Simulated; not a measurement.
# Tl on the Ge site in Ge₃N₄: how the atoms around it move

Tl on the Ge site in Ge₃N₄, a crystal with space group P6₃/m: neutral, in a supercell of 56 atoms whose total spin moment was set to 3 μB. The atoms were relaxed with PBEsol.

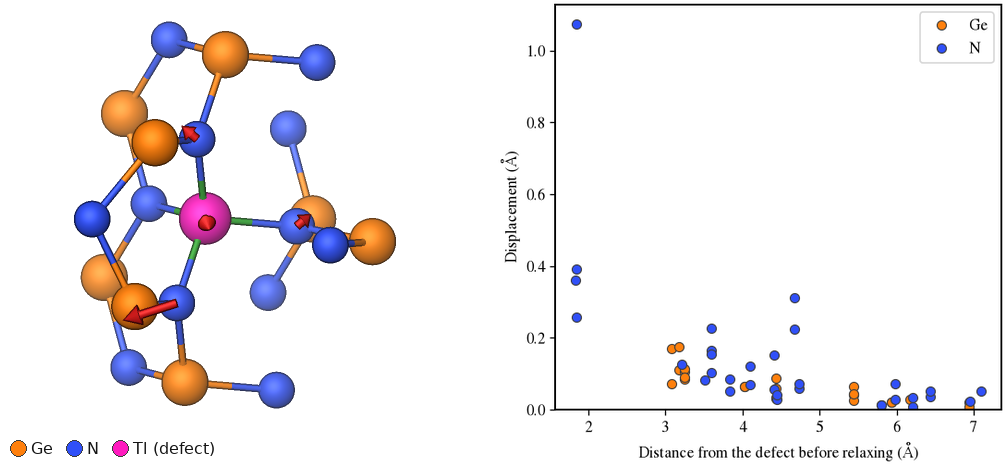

Left: the surroundings of the defect before relaxing, with arrows that show the displacements. Right: how far each other atom moves.

The nearest neighbours of the Tl atom are four N. Their distance from it grows from 1.84 to 2.26 Å on average. They don't all do so alike: afterwards they lie between 2.16 and 2.35 Å away. Most of their motion is sideways. Tl itself leaves the site's centre by 0.42 Å. The largest displacement of another atom is 1.07 Å; beyond 4.0 Å, half the shortest distance between a defect and its periodic image, no atom moves by more than 0.32 Å.

Measured cost: 5.3 min on 4 threads of Intel Xeon Platinum 8559C (Emerald Rapids), shared host (relaxation of atoms, PBEsol, spin-polarised, TlGe23N32, 56 atoms, k-mesh 1×1×1, cutoff 420 eV).
